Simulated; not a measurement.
## Single-point calculation of Li4Nb4O11 (charge +2)

System: Li4Nb4O11 (defect cell, 19 atoms in the cell, total charge +2).
Method: DFT PBE, scalar-relativistic, plane waves, PAW, PAW set soft_1, no spin polarisation.

The structure derives from an entry of the Crystallography Open Database. Figures and captions count atoms from 1; the log counts them from 0 in places.

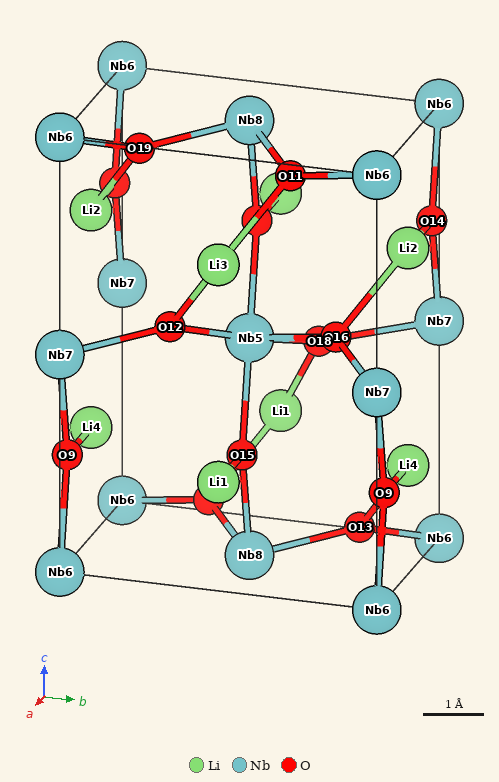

Fig. 1: The structure (ball-and-stick view of the cell of the calculation, seen slightly off an axis; atoms are numbered from 1 in the order of the input). Near neighbours in the crystal (not all of them lie inside the picture): Li has 3 O at 1.69 to 1.99 Å; Li has 2 O at 1.99 Å; Nb has 5 O at 2.00 to 2.24 Å; Nb has 6 O at 2.00 Å; O has 1 Li at 1.69 to 1.99 Å and 2 Nb at 2.00 to 2.24 Å.

## Input file
```yaml
crystal:
  lattice:
    - [5.2231019317, 0.0, 0.0]
    - [0.0, 3.0155593063, -4.5984613597]
    - [0.0, 6.0311186126, 4.5984613597]
  atoms:
    - { symbol: Li, position: [0.0, 0.5, 0.25] }
    - { symbol: Li, position: [0.5, 0.0, 0.75] }
    - { symbol: Li, position: [0.0, 0.5, 0.75] }
    - { symbol: Li, position: [0.5, 0.0, 0.25] }
    - { symbol: Nb, position: [0.5, 0.5, 0.5] }
    - { symbol: Nb, position: [0.0, 0.0, 0.0] }
    - { symbol: Nb, position: [0.0, 0.0, 0.5] }
    - { symbol: Nb, position: [0.5, 0.5, 0.0] }
    - { symbol: O, position: [0.8803293659, 0.0, 0.25] }
    - { symbol: O, position: [0.3803293659, 0.5, 0.75] }
    - { symbol: O, position: [0.809835317, 0.690164683, 0.940164683] }
    - { symbol: O, position: [0.809835317, 0.309835317, 0.559835317] }
    - { symbol: O, position: [0.309835317, 0.809835317, 0.059835317] }
    - { symbol: O, position: [0.1196706341, 0.0, 0.75] }
    - { symbol: O, position: [0.6196706341, 0.5, 0.25] }
    - { symbol: O, position: [0.690164683, 0.809835317, 0.559835317] }
    - { symbol: O, position: [0.190164683, 0.309835317, 0.059835317] }
    - { symbol: O, position: [0.1098630391, 0.6417737603, 0.440164683] }
    - { symbol: O, position: [0.690164683, 0.190164683, 0.940164683] }
total_charge: 2
basis:
  ecutwfc: 420
kpoints:
  mp_grid: { grid: [4, 4, 4] }
hamiltonian:
  xc: pbe
  pseudopotentials: { kind: paw, paw: { folder: soft_1 } }
scf:
  occupations: { method: gaussian, width: 0.05 }
output:
  forces: true
  stress: true
  eigenvalues: true
  write_density: true
  write_potential: true
  elf: true
  volumetric_format: npy
```

Run on 4 threads of Intel Xeon (Sapphire Rapids), 32 GiB of memory available, shared host.

Command:
```bash
dft run input.yaml --threads 4 --pin off --max-ram 8192MiB --backend cpu --events-out ev --progress --plain --runs-dir out
```

## The program's output
```
Engine: dft, x86_64-unknown-linux-gnu
Pseudopotentials: kind: paw
Pseudopotential: Li, paw, valence charge 3, recommended cutoff 420 eV (normal), [file]
Pseudopotential: Nb, paw, valence charge 13, recommended cutoff 420 eV (normal), [file]
Pseudopotential: O, paw, valence charge 6, recommended cutoff 420 eV (normal), [file]
Functional definition: PBE
  parameter kappa = 0.804
  parameter beta = 0.06672455060314922
  exchange = pbe_x(kappa = kappa, mu = beta*pi^2/3)
  correlation = pbe_c(beta = beta)
Crystal: 19 atoms, lattice volume = 217.285 Å³
Basis set: ecut = 420 eV, 4263 PW (Γ), exchange–correlation on 72×80×108 points (8 copies of the dense FFT grid, shifted against one another)
Bands: 83, of which v1, the nominal top of the filled ones, is band 64 counted from 1 (63 counted from 0)
Symmetry: 1 space group operations
Space group: P1 (ITA 1), of the structure as read, at distance tolerance 6.0e-5 Å
k-points: 36 of 64 (time reversal used)
Non-local potential: Li, projectors of the file, l = 0: 3, l = 1: 2, l = 2: 1
Non-local potential: Nb, projectors of the file, l = 0: 3, l = 1: 2, l = 2: 2, l = 3: 1
Non-local potential: O, projectors of the file, l = 0: 2, l = 1: 2, l = 2: 1
PAW form: soft (Blöchl's): semilocal exchange-correlation on the pseudo side does not see the compensation charge
PAW one-centre angular grid: Li, 110 points (default); XC on 96 Gauss nodes
PAW one-centre angular grid: Nb, 590 points (default); XC on 64 Gauss nodes
PAW one-centre angular grid: O, 110 points (default); XC on 64 Gauss nodes
Initial density: superposition of atomic densities (chi_scale 0.1, normalization cell, long waves kept (reshape's long-wave potential 0.24 eV rms))
Initial wavefunctions: pseudopotential atomic-orbital guess
Functional: x = pbe(κ = 0.804, μ = 0.2195149727645171), c = pbe(β = 0.06672455060314922)
SCF iter   1: F=—  HF=-25309.986812 eV  |F-HF|=—  |Δ(HF+E_count)|=         —  Δρ=1.11e-1  dr2=3.00e1  ethr=3.10e-3  ⟨swp⟩=5.9  Hψ=10843  notcnv=0  defer=38
preconditioner: auto → Resta (q_TF=auto, 2.498 Å⁻¹)  ε∞=5.2  [insulator: Δε(μ)=3.289 eV  Ē_g=11.471 eV  σ=0.050 eV  W_gap=1.00  n_scr=54 (ndim 8)  ℏωp=23.6 eV  f_vac=0.000  D(μ)=0.00/eV (n_scr^D=0)  ε∞_Penn≈5.2]
SCF iter   2: F=—  HF=-25305.180659 eV  |F-HF|=—  |Δ(HF+E_count)|=    4.81e0  Δρ=4.66e-2  dr2=5.96e0  ethr=3.10e-3  ⟨swp⟩=2.1  Hψ=5275  notcnv=0  defer=401
SCF iter   3: F=—  HF=-25304.263904 eV  |F-HF|=—  |Δ(HF+E_count)|=   9.17e-1  Δρ=1.15e-2  dr2=2.94e-1  ethr=3.10e-3  ⟨swp⟩=2.1  Hψ=4062  notcnv=0  defer=401
SCF iter   4: F=—  HF=-25304.254385 eV  |F-HF|=—  |Δ(HF+E_count)|=   9.52e-3  Δρ=2.11e-3  dr2=1.60e-2  ethr=2.29e-4  ⟨swp⟩=3.1  Hψ=5959  notcnv=0  defer=418
SCF iter   5: F=—  HF=-25304.259165 eV  |F-HF|=—  |Δ(HF+E_count)|=   4.78e-3  Δρ=7.39e-4  dr2=1.86e-3  ethr=1.25e-5  ⟨swp⟩=2.0  Hψ=4670  notcnv=0  defer=418
SCF iter   6: F=—  HF=-25304.259779 eV  |F-HF|=—  |Δ(HF+E_count)|=   6.14e-4  Δρ=1.98e-4  dr2=1.37e-4  ethr=1.45e-6  ⟨swp⟩=2.0  Hψ=4469  notcnv=0  defer=418
SCF iter   7: F=—  HF=-25304.259859 eV  |F-HF|=—  |Δ(HF+E_count)|=   8.00e-5  Δρ=6.37e-5  dr2=1.08e-5  ethr=1.07e-7  ⟨swp⟩=2.0  Hψ=4730  notcnv=0  defer=418
SCF iter   8: F=—  HF=-25304.260085 eV  |F-HF|=—  |Δ(HF+E_count)|=   2.26e-4  Δρ=1.91e-5  dr2=8.49e-7  ethr=8.40e-9  ⟨swp⟩=2.0  Hψ=4816  notcnv=0  defer=418
SCF iter   9: F=-25304.260085 eV  HF=-25304.260085 eV  |F-HF|=4.35e-9  |Δ(HF+E_count)|=   5.79e-7  Δρ=5.34e-6  dr2=6.23e-8  ethr=7.81e-11  ⟨swp⟩=15.8  Hψ=21350  notcnv=0
SCF 1 converged in 9 iterations: F = -25304.260085 eV  dr2 = 6.23e-8
  greatest PAW one-centre occupation: 1.000 electrons in one spin orbital (limit 2), on the Li atom at site 0 (counted from 0), in its partial waves of l = 0
SCF converged after 9 iterations
Free energy (F): -25304.260085 eV
Harris-Foulkes:  -25304.260085 eV  (|F-HF|=4.35e-9)
Internal energy: -25304.260085 eV  (E = F + TS)
E sigma→0 (E₀):  -25304.260085 eV
Fermi energy:    7.641130 eV
--- Per-component energies (eV) ---
  E_band       = -1128.767376
  E_kinetic    = 3361.435244
  E_local      = -8461.171641  (includes V_loc(G=0)·N_el)
  E_nonlocal   = 846.998098
  E_hartree    = 2974.023127
  E_xc         = -1466.231769
  E_vxc        = -1826.466498  (∫ρ·V_xc dr)
  E_paw        = -14199.396746  (= ΣΔE_a)
  E_vpaw       = -997.619538  (= ΣTr[D̂ρ^β])
  E_aug_tail   = 0.009392  (compensation charges beyond the density's cutoff)
  E_ewald      = -8359.925789
  E_smearing   = -0.000000  (= −TS)
  E_closure    = 0.000000  (closes the sum)
  E_deformation_potential = 33.321082  (in the stress; not in F)
  Σ components = -25304.260085   (vs F -25304.260085, Δ=0.00e0)
--- Forces (eV/Å), atoms counted from 1 ---
  atom   1  Li    -0.68367853    -1.58592423    -0.68605203
  atom   2  Li     0.19438882     0.63507086     0.57449545
  atom   3  Li    -0.03807299     0.38930101     0.09326178
  atom   4  Li     0.58096643    -1.28950050    -0.40140971
  atom   5  Nb     1.82268395     3.03759360    -2.82248683
  atom   6  Nb    -0.19279789    -0.06278945     0.04412764
  atom   7  Nb    -3.21422132    -1.49860801     3.45065849
  atom   8  Nb     0.15869917    -0.19975316    -0.13584101
  atom   9  O      0.79535655     1.89708264     0.74432505
  atom  10  O      0.10232657    -2.24373658    -1.06500168
  atom  11  O     -0.13255895     0.10144442    -0.09867135
  atom  12  O     -1.13109638    -0.97547374     0.25895641
  atom  13  O      0.03089128     0.18186673     0.08401465
  atom  14  O      0.34057193    -1.97026950    -1.85461408
  atom  15  O     -1.06031922     1.61047649     1.91152994
  atom  16  O     -1.41679299    -0.39480067     0.01857542
  atom  17  O      0.15127212     0.07262545     0.27832850
  atom  18  O      3.63707144     2.18401939    -0.34100882
  atom  19  O      0.05534566     0.11131084    -0.05317578
  max |Σ_I F_I| component: 6.44e-5 eV/Å
--- Stress (GPa, compression-positive) ---
        1.035940       0.448406      -1.669019
        0.448444       2.397523       1.082458
       -1.669025       1.082443       0.542530
  P = ⅓ Tr σ = 1.3253 GPa (13.253 kbar)
--- Band table (eV; the first three rows and the last of 36) ---
  k-point 0: bands = ["-48.5573", "-48.5004", "-47.1443", "-47.1356", "-36.7436", "-35.6177", "-35.3665", "-34.8518", "-24.8195", "-24.7329", "-24.5827", "-24.4941", "-24.4595", "-24.4504", "-23.3686", "-23.3549", "-23.3092", "-23.2986", "-23.1483", "-23.1261", "-10.3532", "-10.0126", "-9.8820", "-9.6965", "-9.2095", "-8.9241", "-8.8034", "-8.7696", "-8.5591", "-7.8647", "-7.8347", "2.0496", "2.0769", "2.1807", "2.4132", "2.5743", "2.5968", "2.7815", "2.8716", "3.1955", "3.6820", "4.0904", "4.2478", "4.3399", "4.6923", "4.9024", "4.9706", "5.0906", "5.2116", "5.2718", "5.4891", "5.7047", "5.8000", "5.9135", "6.0248", "6.1770", "6.2039", "6.4282", "6.5809", "6.6300", "6.7820", "7.1768", "7.1999", "7.2904", "7.9212", "8.8955", "9.1509", "9.3392", "9.7059", "9.8528", "10.0953", "10.4077", "10.9298", "11.5260", "11.8366", "11.9576", "12.3115", "12.7719", "12.8148", "13.8368", "14.5214", "14.7120", "14.9664"]
  k-point 1: bands = ["-48.5573", "-48.5004", "-47.1443", "-47.1356", "-36.7436", "-35.6177", "-35.3665", "-34.8518", "-24.8195", "-24.7328", "-24.5826", "-24.4912", "-24.4593", "-24.4476", "-23.3728", "-23.3586", "-23.3094", "-23.2988", "-23.1483", "-23.1261", "-10.3358", "-10.0099", "-9.7606", "-9.5460", "-9.2227", "-8.9446", "-8.9254", "-8.7884", "-8.7431", "-7.8648", "-7.8355", "2.1748", "2.3259", "2.4139", "2.4598", "2.6471", "2.7476", "2.8779", "2.9323", "3.1971", "3.6799", "3.7768", "3.9708", "4.3783", "4.4067", "4.5735", "4.9135", "5.1163", "5.2080", "5.2779", "5.4531", "5.6152", "5.7837", "5.8582", "6.0440", "6.1420", "6.3056", "6.3925", "6.5219", "6.5453", "6.6921", "7.1909", "7.2408", "7.2972", "7.9202", "8.8949", "9.4130", "9.6272", "9.7901", "9.9238", "10.1139", "10.5235", "10.9396", "11.3607", "11.7037", "12.0745", "12.3253", "12.7345", "12.8252", "13.9870", "14.6870", "14.7171", "14.7751"]
  k-point 2: bands = ["-48.5573", "-48.5004", "-47.1443", "-47.1356", "-36.7436", "-35.6177", "-35.3665", "-34.8518", "-24.8195", "-24.7328", "-24.5826", "-24.4884", "-24.4592", "-24.4447", "-23.3771", "-23.3625", "-23.3097", "-23.2990", "-23.1483", "-23.1261", "-10.3222", "-10.0086", "-9.4898", "-9.3611", "-9.1740", "-9.1508", "-9.1226", "-8.9285", "-8.7840", "-7.8649", "-7.8363", "2.1848", "2.4099", "2.5690", "2.6739", "3.0505", "3.1030", "3.1402", "3.2114", "3.3301", "3.4066", "3.5255", "3.6224", "3.7731", "3.9473", "4.5945", "4.7494", "5.0167", "5.1765", "5.2444", "5.5178", "5.5534", "5.7835", "5.8792", "5.9530", "6.0616", "6.2257", "6.4664", "6.5335", "6.6292", "6.6467", "7.1923", "7.2508", "7.3333", "7.9116", "8.8938", "9.6451", "9.8629", "10.0000", "10.0782", "10.1431", "10.7336", "10.8224", "10.9997", "11.5201", "12.1863", "12.3292", "12.6951", "12.8349", "14.2767", "14.6877", "14.7638", "15.1055"]
  k-point 35: bands = ["-48.5571", "-48.5006", "-47.1412", "-47.1387", "-36.7436", "-35.6177", "-35.3666", "-34.8518", "-24.8309", "-24.7161", "-24.6015", "-24.4894", "-24.4493", "-24.4441", "-23.3725", "-23.3685", "-23.3184", "-23.3059", "-23.1357", "-23.1256", "-10.1627", "-9.9531", "-9.3216", "-9.3008", "-9.2685", "-9.2668", "-9.0125", "-8.9577", "-8.9164", "-7.9730", "-7.9478", "2.0538", "2.3961", "2.7893", "2.7927", "2.9509", "3.0440", "3.2803", "3.4997", "3.5542", "3.5814", "3.6654", "3.7093", "3.9185", "4.1422", "4.8371", "4.8856", "4.9580", "5.0324", "5.1888", "5.3422", "5.4728", "5.6146", "5.7403", "5.8562", "5.9191", "6.0210", "6.1863", "6.2946", "6.5259", "6.6305", "6.6471", "6.7066", "6.7735", "8.1721", "9.2215", "9.4745", "9.8642", "9.9719", "10.1787", "10.7217", "10.7703", "10.8654", "11.5212", "11.5372", "12.2687", "12.3665", "12.3956", "13.3604", "13.8898", "14.7762", "15.0235", "15.1151"]
```

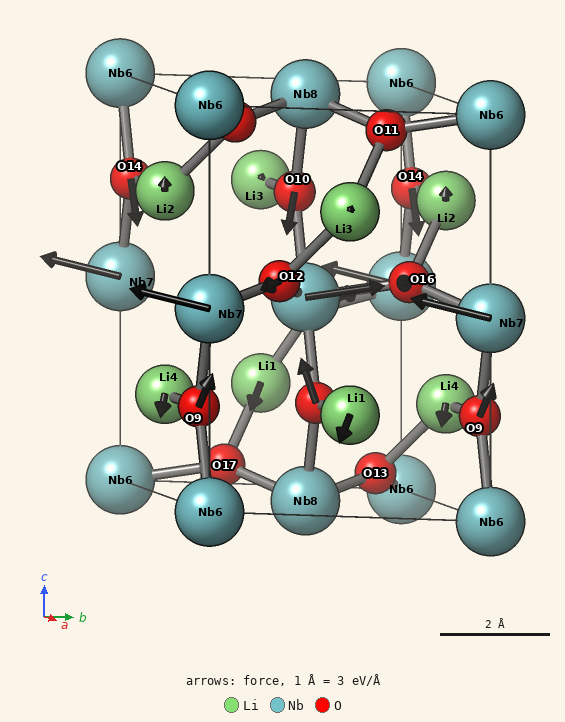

Fig. 2: Forces on the atoms as black arrows (ball-and-stick view of the cell of the calculation, seen slightly off an axis; atoms are numbered from 1 in the order of the input); the smallest are left out. The largest act on Nb7 (4.95 eV/Å); Nb5 (4.53 eV/Å); O18 (4.26 eV/Å); O14 (2.73 eV/Å), among others. The geometry is not a stationary point of this energy.

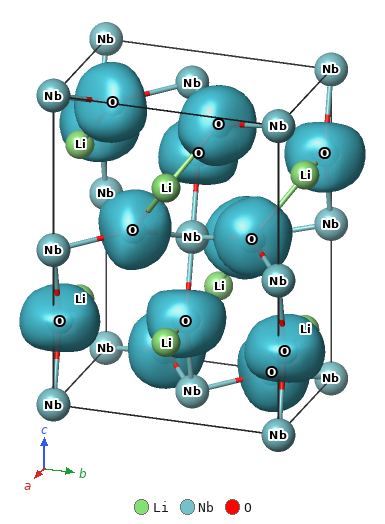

Fig. 3: Isosurface of the ELF at 0.65 (cyan), seen slightly off an axis. Core shells and regions of very low density are left out. Sticks mark near contacts. The outline is the calculation cell. Profiles from the grid: Li–O (1.69 Å): the ELF is about 0.65 at the midpoint. Nb–O (2.00 Å): the ELF peaks at about 0.80 in the valence shell of O, 0.6 Å from its nucleus, and drops to about 0.25 between the two atoms. Core electrons are frozen (PAW), so the fields are smoothed inside the atomic spheres.

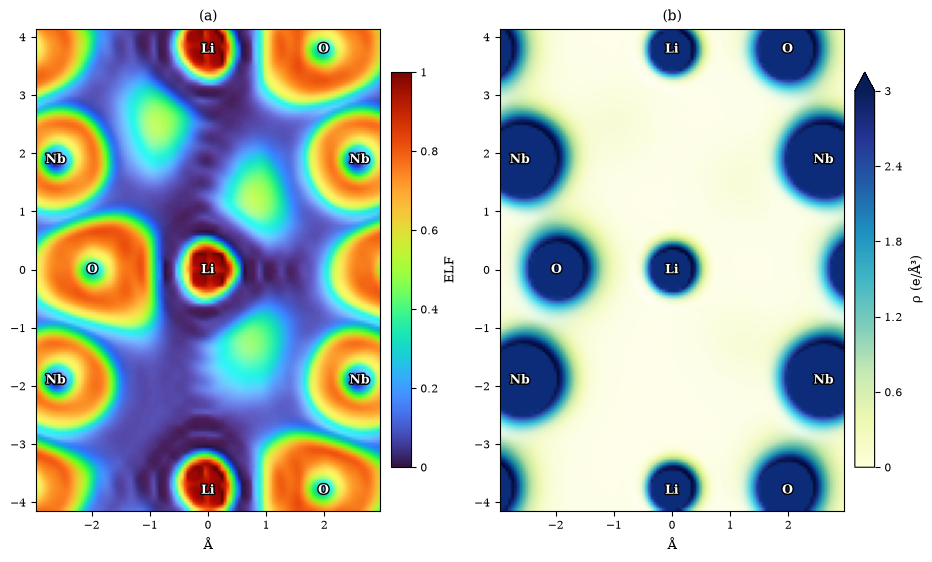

Fig. 4: (a) ELF; (b) valence charge density (pseudo) on the (010) plane of the calculation cell. The section cuts through Li, Nb and O sites. Nb–O (2.00 Å): ρ at the midpoint is about 0.88 e/Å³; the ELF peaks at about 0.80 in the valence shell of O, 0.6 Å from its nucleus, and drops to about 0.25 between the two atoms. Away from the nuclei the density in this plane falls to 0.02 e/Å³ at its lowest. The strong features right at Li and Nb lie inside the PAW spheres (semicore, d or f shells) and say nothing about bonding.

## Results in brief

```json
{"quantity": "outcome", "value": "converged"}
{"quantity": "electrons treated", "value": "128"}
{"quantity": "free energy", "value": "−25304.2601 eV"}
{"quantity": "Fermi energy", "value": "7.641 eV"}
{"quantity": "gap on the k-point mesh", "value": "0.54 eV"}
{"quantity": "pressure", "value": "1.33 GPa"}
{"quantity": "largest force (length of the vector)", "value": "4.948 eV/Å"}
{"quantity": "wall time", "value": "12 s (CPU time 46 s)"}
{"quantity": "peak memory", "value": "0.98 GiB"}
```
